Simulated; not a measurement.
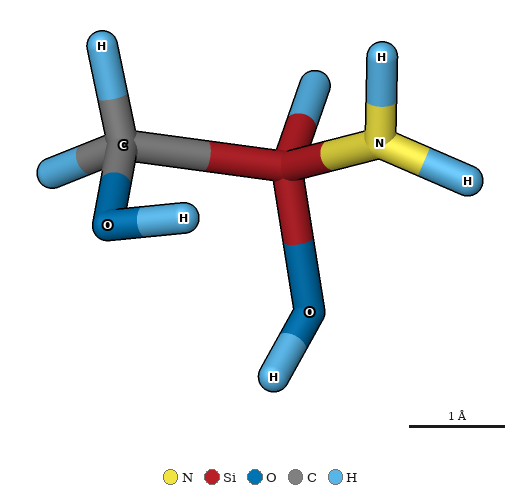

Fig. 1: The input geometry (stick view, seen at a tilt).

CH7NO2Si: molecular dynamics

- system: CH7NO2Si
- method: RKS PBE-d3bjatm/def2-SVP

The geometry comes from this level: PBE0-D4/def2-TZVP.

**The program's output**
```
Functional definition: PBE
  name "PBE"
  cite "Perdew, Burke & Ernzerhof, Phys. Rev. Lett. 77, 3865 (1996) doi:10.1103/PhysRevLett.77.3865"
  parent pbe
  parameter kappa = 0.804
  parameter beta = 0.06672455060314922
  exchange = pbe_x(kappa = kappa, mu = beta*pi^2/3)
  correlation = pbe_c(beta = beta)
1218 factors; their error is unknown
mean field evaluation 1: about -14579.2222 eV, gradient 9.0e1 eV
mean field evaluation 2: about -14543.8590 eV, gradient 1.5e2 eV
mean field evaluation 4: about -14594.7247 eV, gradient 1.0e1 eV
mean field evaluation 8: about -14594.9539 eV, gradient 1.9e-1 eV
mean field evaluation 16: about -14594.8869 eV, gradient 2.3e-4 eV
mean field -14594.88691339 eV, -536.3522012975 hartree, gradient 5.9e-5 eV, S^2 0.000000; 0 other end points of the search recorded, 0 dependent functions left out
the calculation of the forces begins
reference -14594.88694902 eV, -536.3522026066 hartree; 25, 25 occupied and 84, 84 virtual orbitals, 1218 factors
md step     0: t =     0.00 fs  T =  1375.0 K  F+E_penalty+E_count = -14595.13255176 eV  E_kin = 2.132790 eV  (27 SCF iters)
these checks for a lower state are left out or cut short: starts, cluster_reference, orbital_swaps, neighbouring_geometries, increment
1218 factors; their error is unknown
mean field -14594.85820621 eV, -536.3511463281 hartree, gradient 2.3e-5 eV, S^2 0.000000; 0 other end points of the search recorded, 0 dependent functions left out
the calculation of the forces begins
reference -14594.85824163 eV, -536.3511476296 hartree; 25, 25 occupied and 84, 84 virtual orbitals, 1218 factors
md step     1: t =     0.50 fs  T =  1371.1 K  F+E_penalty+E_count = -14595.10366248 eV  E_kin = 2.126791 eV  (30 SCF iters, 3 dispersion substeps)
[... from here on the SCF iterations and repeated set-up lines of each step are left out, up to the last step ...]
md step     2: t =     1.00 fs  T =  1268.5 K  F+E_penalty+E_count = -14595.02061546 eV  E_kin = 1.967600 eV  (30 SCF iters, 3 dispersion substeps)
md step     3: t =     1.50 fs  T =  1141.8 K  F+E_penalty+E_count = -14594.90823833 eV  E_kin = 1.771122 eV  (29 SCF iters, 3 dispersion substeps)
md step     4: t =     2.00 fs  T =  1014.4 K  F+E_penalty+E_count = -14594.79294965 eV  E_kin = 1.573471 eV  (29 SCF iters, 3 dispersion substeps)
md step     5: t =     2.50 fs  T =   950.4 K  F+E_penalty+E_count = -14594.69004718 eV  E_kin = 1.474132 eV  (30 SCF iters, 3 dispersion substeps)
md step     6: t =     3.00 fs  T =   879.6 K  F+E_penalty+E_count = -14594.60133757 eV  E_kin = 1.364325 eV  (31 SCF iters, 3 dispersion substeps)
md step     7: t =     3.50 fs  T =   866.0 K  F+E_penalty+E_count = -14594.52172467 eV  E_kin = 1.343213 eV  (30 SCF iters, 3 dispersion substeps)
md step     8: t =     4.00 fs  T =   758.7 K  F+E_penalty+E_count = -14594.43800131 eV  E_kin = 1.176775 eV  (31 SCF iters, 3 dispersion substeps)
md step     9: t =     4.50 fs  T =   723.6 K  F+E_penalty+E_count = -14594.35886110 eV  E_kin = 1.122463 eV  (31 SCF iters, 3 dispersion substeps)
md step    10: t =     5.00 fs  T =   732.7 K  F+E_penalty+E_count = -14594.29045975 eV  E_kin = 1.136539 eV  (30 SCF iters, 3 dispersion substeps)
md step    11: t =     5.50 fs  T =   698.0 K  F+E_penalty+E_count = -14594.23229193 eV  E_kin = 1.082655 eV  (31 SCF iters, 3 dispersion substeps)
md step    12: t =     6.00 fs  T =   714.6 K  F+E_penalty+E_count = -14594.18781168 eV  E_kin = 1.108393 eV  (31 SCF iters, 3 dispersion substeps)
md step    13: t =     6.50 fs  T =   729.9 K  F+E_penalty+E_count = -14594.15146914 eV  E_kin = 1.132161 eV  (31 SCF iters, 3 dispersion substeps)
md step    14: t =     7.00 fs  T =   701.3 K  F+E_penalty+E_count = -14594.11925086 eV  E_kin = 1.087819 eV  (31 SCF iters, 3 dispersion substeps)
md step    15: t =     7.50 fs  T =   634.3 K  F+E_penalty+E_count = -14594.09024864 eV  E_kin = 0.983944 eV  (32 SCF iters, 3 dispersion substeps)
md step    16: t =     8.00 fs  T =   681.2 K  F+E_penalty+E_count = -14594.07347414 eV  E_kin = 1.056592 eV  (32 SCF iters, 3 dispersion substeps)
md step    17: t =     8.50 fs  T =   676.8 K  F+E_penalty+E_count = -14594.07470175 eV  E_kin = 1.049804 eV  (30 SCF iters, 3 dispersion substeps)
md step    18: t =     9.00 fs  T =   716.8 K  F+E_penalty+E_count = -14594.10447125 eV  E_kin = 1.111862 eV  (31 SCF iters, 3 dispersion substeps)
md step    19: t =     9.50 fs  T =   727.1 K  F+E_penalty+E_count = -14594.15062517 eV  E_kin = 1.127808 eV  (31 SCF iters, 3 dispersion substeps)
md step    20: t =    10.00 fs  T =   752.0 K  F+E_penalty+E_count = -14594.19428653 eV  E_kin = 1.166480 eV  (31 SCF iters, 3 dispersion substeps)
md step    21: t =    10.50 fs  T =   765.4 K  F+E_penalty+E_count = -14594.22791334 eV  E_kin = 1.187266 eV  (31 SCF iters, 3 dispersion substeps)
md step    22: t =    11.00 fs  T =   764.9 K  F+E_penalty+E_count = -14594.24929061 eV  E_kin = 1.186425 eV  (31 SCF iters, 3 dispersion substeps)
md step    23: t =    11.50 fs  T =   768.9 K  F+E_penalty+E_count = -14594.26050169 eV  E_kin = 1.192672 eV  (31 SCF iters, 3 dispersion substeps)
md step    24: t =    12.00 fs  T =   802.4 K  F+E_penalty+E_count = -14594.25836820 eV  E_kin = 1.244692 eV  (32 SCF iters, 3 dispersion substeps)
md step    25: t =    12.50 fs  T =   866.7 K  F+E_penalty+E_count = -14594.23906119 eV  E_kin = 1.344326 eV  (32 SCF iters, 3 dispersion substeps)
md step    26: t =    13.00 fs  T =   835.5 K  F+E_penalty+E_count = -14594.19961884 eV  E_kin = 1.295971 eV  (31 SCF iters, 3 dispersion substeps)
md step    27: t =    13.50 fs  T =   820.3 K  F+E_penalty+E_count = -14594.15073836 eV  E_kin = 1.272359 eV  (32 SCF iters, 3 dispersion substeps)
md step    28: t =    14.00 fs  T =   814.7 K  F+E_penalty+E_count = -14594.10294222 eV  E_kin = 1.263721 eV  (32 SCF iters, 3 dispersion substeps)
md step    29: t =    14.50 fs  T =   856.0 K  F+E_penalty+E_count = -14594.06566515 eV  E_kin = 1.327790 eV  (32 SCF iters, 3 dispersion substeps)
these checks for a lower state are left out or cut short: starts, cluster_reference, orbital_swaps, neighbouring_geometries, increment
1218 factors; their error is unknown
mean field -14593.80945776 eV, -536.3126055333 hartree, gradient 1.1e-5 eV, S^2 0.000000; 0 other end points of the search recorded, 0 dependent functions left out
the calculation of the forces begins
reference -14593.80949449 eV, -536.3126068831 hartree; 25, 25 occupied and 84, 84 virtual orbitals, 1218 factors
1218 factors; their error is unknown
mean field evaluation 256: about -14593.8700 eV, gradient 1.8e0 eV
mean field -14593.80945776 eV, -536.3126055333 hartree, gradient 1.2e-5 eV, S^2 0.000000; 1 other end points of the search recorded, 0 dependent functions left out
the calculation of the forces begins
reference -14593.80949449 eV, -536.3126068831 hartree; 25, 25 occupied and 84, 84 virtual orbitals, 1218 factors
md step    30: t =    15.00 fs  T =   843.0 K  F+E_penalty+E_count = -14594.04477952 eV  E_kin = 1.307545 eV  (29 SCF iters, 3 dispersion substeps)
```

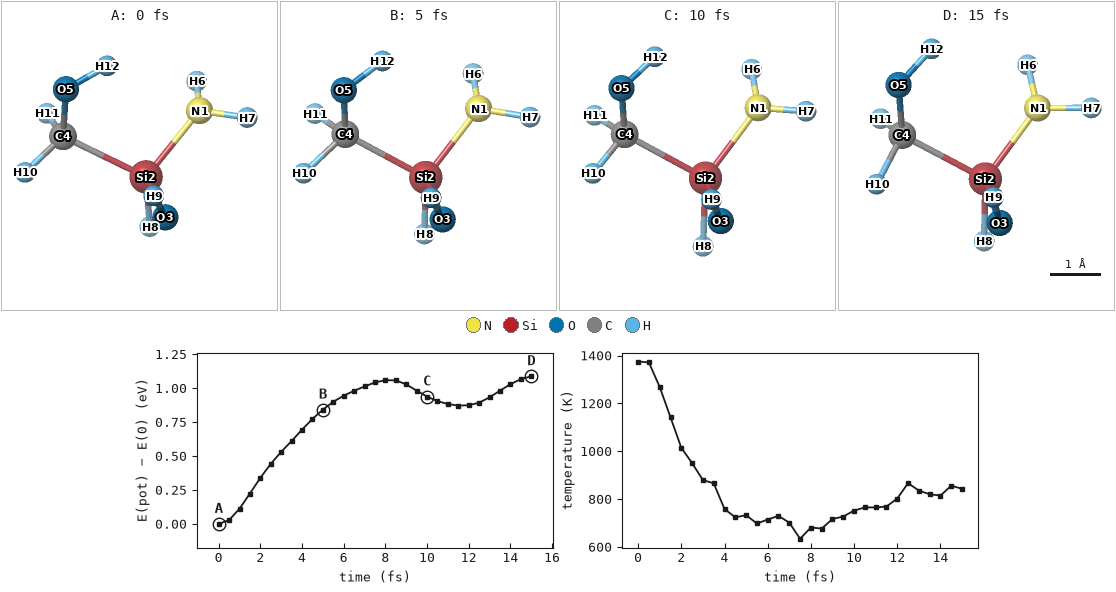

Fig. 2: Frames of the molecular dynamics (ball-and-stick, seen at a tilt) above the curves, on which the letters mark them. The trajectory kept here has 31 frames over 15 fs. The temperature starts at 1375 K, ranges from 634 to 1375 K and averages 770 K over the second half. The potential energy ends 1.088 eV above its first value. After an unweighted best fit of the last frame on the first, the root-mean-square displacement is 0.24 Å, and H12 has moved furthest (0.40 Å).

```
Total energy: -14594.04481625 eV, -536.3212547982 hartree
Atom 0 at    -1.258638     1.009444     0.179563 Å, force    -2.073408     1.519896     0.440375 eV/Å
Atom 1 at    -0.573686    -0.511179    -0.461552 Å, force     1.504968     1.535720    -1.830045 eV/Å
Atom 2 at     0.137258    -0.236750    -2.097356 Å, force    -1.423324    -0.561374     1.850104 eV/Å
Atom 3 at     0.937839    -0.670115     0.711495 Å, force     1.772980    -0.525963    -2.625312 eV/Å
Atom 4 at     1.814497     0.505919     0.850262 Å, force    -2.042930     0.261120     0.507622 eV/Å
Atom 5 at    -1.419970     1.217468     1.236024 Å, force     0.441698    -0.835773    -2.080043 eV/Å
Atom 6 at    -1.976464     1.656310    -0.339624 Å, force     1.545149    -1.642770     0.905791 eV/Å
Atom 7 at    -1.304940    -1.840927    -0.815408 Å, force     0.121279     0.845120     0.522585 eV/Å
Atom 8 at     0.828405     0.443434    -2.145048 Å, force     0.057668     0.212347     0.337541 eV/Å
Atom 9 at     1.563526    -1.386733    -0.086587 Å, force    -1.102132     1.063768     2.416420 eV/Å
Atom 10 at     0.669232    -1.130392     1.673741 Å, force     0.388257    -0.526625     0.364965 eV/Å
Atom 11 at     1.239794     1.255972     1.236197 Å, force     0.809796    -1.345466    -0.810004 eV/Å
Dipole moment:    -0.429172     0.334198     0.424118 e Å
```

**Trajectory as extended XYZ (Å, eV, eV/Å), 8 of the 31 frames kept, from step=0 to step=30**
```
12
Properties=species:S:1:pos:R:3:forces:R:3 step=0 time_fs=0.0 energy=-14595.13255 temperature=1375.0
N    -1.2245    1.0086    0.0476    0.4342   0.2714   0.1142
Si   -0.5081   -0.4910   -0.4290   -0.1592  -0.4838   0.5865
O     0.0421   -0.3209   -1.9679   -0.2064  -0.2892  -1.0092
C     0.9053   -0.6965    0.7904    0.0118   0.5189  -0.0605
O     1.6976    0.4902    0.7554    0.7091  -0.2854  -0.1260
H    -1.6637    1.0813    0.9536   -0.2902   0.0604   0.5992
H    -1.7651    1.5152   -0.6375   -0.3619   0.3317  -0.4582
H    -1.4257   -1.6598   -0.4693   -0.1858  -0.2675  -0.0484
H     0.8240    0.2268   -2.0675    0.5623   0.3875  -0.0352
H     1.5544   -1.5273    0.4998    0.3004  -0.4901  -0.1345
H     0.5570   -0.9165    1.8112   -0.2315  -0.2338   0.5692
H     1.0838    1.2347    0.7472   -0.5828   0.4799   0.0030
12
Properties=species:S:1:pos:R:3:forces:R:3 step=4 time_fs=2.0 energy=-14594.79295 temperature=1014.4
N    -1.2292    1.0173    0.0707    1.4153  -0.9172   0.8683
Si   -0.5248   -0.4980   -0.4283    1.3194   1.3376  -0.2586
O     0.0665   -0.3164   -1.9855    0.5928   0.5212  -0.4418
C     0.9084   -0.6505    0.7583    0.7599  -3.8869   0.8432
O     1.6904    0.4626    0.7678    1.3433   1.7959  -0.2950
H    -1.6297    1.0973    0.9901   -0.2998   0.0058   0.8082
H    -1.7960    1.4908   -0.5687   -1.3421   1.1829  -1.6009
H    -1.3258   -1.6477   -0.5467   -1.2855  -1.5595  -0.0284
H     0.8688    0.2559   -2.0923   -0.7129  -0.4602   0.2669
H     1.5986   -1.5788    0.4804   -1.0742   1.3601  -0.0129
H     0.6701   -0.9745    1.8149   -0.5292   0.0477  -0.0951
H     1.0660    1.2002    0.8438   -0.1869   0.5726  -0.0540
12
Properties=species:S:1:pos:R:3:forces:R:3 step=9 time_fs=4.5 energy=-14594.35886 temperature=723.6
N    -1.2322    1.0236    0.1037   -0.9739   0.4893  -0.4704
Si   -0.5426   -0.5060   -0.4259    1.8069   1.7544  -1.0127
O     0.0935   -0.3030   -2.0095    0.2010   0.4960   0.3742
C     0.9206   -0.6148    0.7328   -0.6540  -6.9003   2.2007
O     1.6852    0.4368    0.7854    1.9451   5.1132  -0.1712
H    -1.5888    1.1381    1.0724    0.0891  -0.1523  -0.5548
H    -1.8638    1.5253   -0.5779    0.6589  -0.5044   0.8575
H    -1.2492   -1.7091   -0.6555   -1.2570  -1.3634   0.0871
H     0.8991    0.2682   -2.1149   -0.8099  -0.4553   0.3755
H     1.5831   -1.5603    0.4571   -0.8859   1.3010  -0.3397
H     0.7684   -1.0385    1.8378   -0.8228   0.4584  -1.0867
H     1.0570    1.1954    0.9370    0.7024  -0.2366  -0.2596
12
Properties=species:S:1:pos:R:3:forces:R:3 step=13 time_fs=6.5 energy=-14594.15147 temperature=729.9
N    -1.2329    1.0237    0.1252   -1.7800   0.9396  -0.8424
Si   -0.5537   -0.5128   -0.4236    1.3147   0.6958  -1.8521
O     0.1133   -0.2897   -2.0308   -1.1025  -0.3164   1.0946
C     0.9296   -0.6039    0.7164   -2.0078  -6.0999   2.6843
O     1.6940    0.4330    0.7989    2.3994   5.7429  -0.1841
H    -1.5506    1.1676    1.1192    0.1868  -0.2869  -1.0879
H    -1.8954    1.5544   -0.5644    1.3334  -1.0873   1.5926
H    -1.2430   -1.8157   -0.7448   -0.3838   0.2610   0.4882
H     0.8891    0.2801   -2.1299    0.1563   0.2755   0.3029
H     1.5312   -1.4825    0.4307    0.3453  -0.3304  -0.9669
H     0.8235   -1.0554    1.8158   -1.1015   0.3946  -0.9517
H     1.0875    1.1924    1.0015    0.6396  -0.1886  -0.2774
12
Properties=species:S:1:pos:R:3:forces:R:3 step=17 time_fs=8.5 energy=-14594.07470 temperature=676.8
N    -1.2373    1.0247    0.1437   -0.6815  -0.0415  -0.6638
Si   -0.5617   -0.5165   -0.4253    1.0329   0.2777  -2.3108
O     0.1286   -0.2753   -2.0474   -1.8713  -0.8876   1.5200
C     0.9338   -0.6089    0.7088   -2.7589  -2.9721   3.1713
O     1.7146    0.4432    0.8124    2.6507   3.4645  -0.5909
H    -1.5043    1.1992    1.1249    0.0446  -0.3097  -0.2637
H    -1.8767    1.5585   -0.4822    0.3762  -0.3518   0.4089
H    -1.2654   -1.9021   -0.8146    0.1659   1.3087   0.7862
H     0.8798    0.3051   -2.1498    0.6853   0.7208   0.2922
H     1.5014   -1.3922    0.3579    1.8683  -2.5739  -1.7754
H     0.8465   -1.0693    1.7830   -1.0653   0.2134  -0.7402
H     1.1456    1.1715    1.0494   -0.4468   1.1515   0.1663
12
Properties=species:S:1:pos:R:3:forces:R:3 step=21 time_fs=10.5 energy=-14594.22791 temperature=765.4
N    -1.2458    1.0249    0.1571    1.3094  -1.8518   0.2002
Si   -0.5682   -0.5183   -0.4329    0.9888   0.3986  -2.4263
O     0.1378   -0.2627   -2.0627   -1.1686  -0.3538   1.5726
C     0.9327   -0.6236    0.7104   -0.4575  -2.5831   0.7965
O     1.7404    0.4608    0.8234    1.6114   1.5543  -0.6612
H    -1.4734    1.2247    1.1191    0.0335  -0.3396   0.8646
H    -1.8602    1.5640   -0.3738   -1.5404   1.2505  -1.7082
H    -1.2987   -1.9470   -0.8477    0.4364   1.7332   0.8703
H     0.8925    0.3476   -2.1702   -0.2010   0.0449   0.4825
H     1.5319   -1.3924    0.2181    0.4047  -0.6775  -0.4637
H     0.8253   -1.0734    1.7244   -0.7618  -0.3422   0.2050
H     1.1886    1.1812    1.1072   -0.6550   1.1664   0.2678
12
Properties=species:S:1:pos:R:3:forces:R:3 step=26 time_fs=13.0 energy=-14594.19962 temperature=835.5
N    -1.2543    1.0172    0.1706   -0.6571   0.0197   0.4502
Si   -0.5739   -0.5174   -0.4470    1.2150   0.8146  -2.2606
O     0.1395   -0.2477   -2.0807   -0.7212   0.0478   1.6367
C     0.9324   -0.6492    0.7159    1.8493  -1.3594  -3.0871
O     1.7802    0.4847    0.8375   -0.9157   1.0257   0.1482
H    -1.4482    1.2257    1.1848    0.3735  -0.6967  -0.9215
H    -1.9215    1.6109   -0.3433    0.1473  -0.3235  -0.2255
H    -1.3123   -1.9193   -0.8532    0.4233   1.5615   0.7871
H     0.8838    0.4025   -2.1670   -0.7099  -0.4227   0.5294
H     1.5780   -1.4178    0.0169   -1.1755   1.1491   1.7803
H     0.7485   -1.0824    1.6667   -0.3076  -1.1390   1.6440
H     1.2111    1.2280    1.1857    0.4785  -0.6771  -0.4814
12
Properties=species:S:1:pos:R:3:forces:R:3 step=30 time_fs=15.0 energy=-14594.04478 temperature=843.0
N    -1.2586    1.0094    0.1796   -2.0734   1.5199   0.4404
Si   -0.5737   -0.5112   -0.4616    1.5050   1.5357  -1.8300
O     0.1373   -0.2367   -2.0974   -1.4233  -0.5614   1.8501
C     0.9378   -0.6701    0.7115    1.7730  -0.5260  -2.6253
O     1.8145    0.5059    0.8503   -2.0429   0.2611   0.5076
H    -1.4200    1.2175    1.2360    0.4417  -0.8358  -2.0800
H    -1.9765    1.6563   -0.3396    1.5451  -1.6428   0.9058
H    -1.3049   -1.8409   -0.8154    0.1213   0.8451   0.5226
H     0.8284    0.4434   -2.1450    0.0577   0.2123   0.3375
H     1.5635   -1.3867   -0.0866   -1.1021   1.0638   2.4164
H     0.6692   -1.1304    1.6737    0.3883  -0.5266   0.3650
H     1.2398    1.2560    1.2362    0.8098  -1.3455  -0.8100
```

This output came from the following input.

**Input**
```yaml
crystal:
  periodic: [false, false, false]
  atoms:
    - {symbol: N, position_ang: [-1.224527, 1.008635, 0.047587]}
    - {symbol: Si, position_ang: [-0.508121, -0.490963, -0.429021]}
    - {symbol: O, position_ang: [0.042052, -0.320912, -1.967947]}
    - {symbol: C, position_ang: [0.905256, -0.696494, 0.790380]}
    - {symbol: O, position_ang: [1.697634, 0.490166, 0.755384]}
    - {symbol: H, position_ang: [-1.663688, 1.081325, 0.953645]}
    - {symbol: H, position_ang: [-1.765109, 1.515155, -0.637520]}
    - {symbol: H, position_ang: [-1.425720, -1.659803, -0.469281]}
    - {symbol: H, position_ang: [0.823956, 0.226835, -2.067517]}
    - {symbol: H, position_ang: [1.554419, -1.527335, 0.499800]}
    - {symbol: H, position_ang: [0.556956, -0.916511, 1.811206]}
    - {symbol: H, position_ang: [1.083793, 1.234701, 0.747185]}
basis:
  gaussian: {orbitals: def2-SVP}
hamiltonian: {xc: {name: PBE}, dispersion: d3bjatm}
md: {timestep: 0.5 fs, n_steps: 30, ensemble: nvt_langevin, temperature: 1500, initial_velocities: maxwell_boltzmann, friction: 0.01, seed: 745}
```

Launch command:
```bash
dft run in.yaml --threads 4 --pin off --events-out ev --progress --plain --max-ram 10444MiB
```

**Summary**

```csv
quantity,value
outcome,finished
mean temperature over the second half,770 K
trajectory,"30 steps, 15 fs"
ensemble,nvt_langevin
temperature in the input,1500 K
time step,0.5 fs
potential energy (last step),−14594.0448 eV
mean-field energy (last step),−14593.8095 eV
dispersion energy (last step),−0.2353 eV
SCF solution under orbital rotations (last step),stable
largest force (length of the vector) (last step),3.211 eV/Å
dipole moment (last step),3.31 D
hardware,"4 threads of Arm Neoverse V2, 23 GiB of memory available, shared host"
wall time,28 s (CPU time 1.7 min)
peak memory,0.54 GiB
```

**Remarks**

So short a trajectory is not equilibrated. The logged temperature at the start can lie below the typed one, since it is counted over all degrees of freedom. The temperature stays far from the 1500 K of the thermostat over the second half: the run isn't equilibrated.
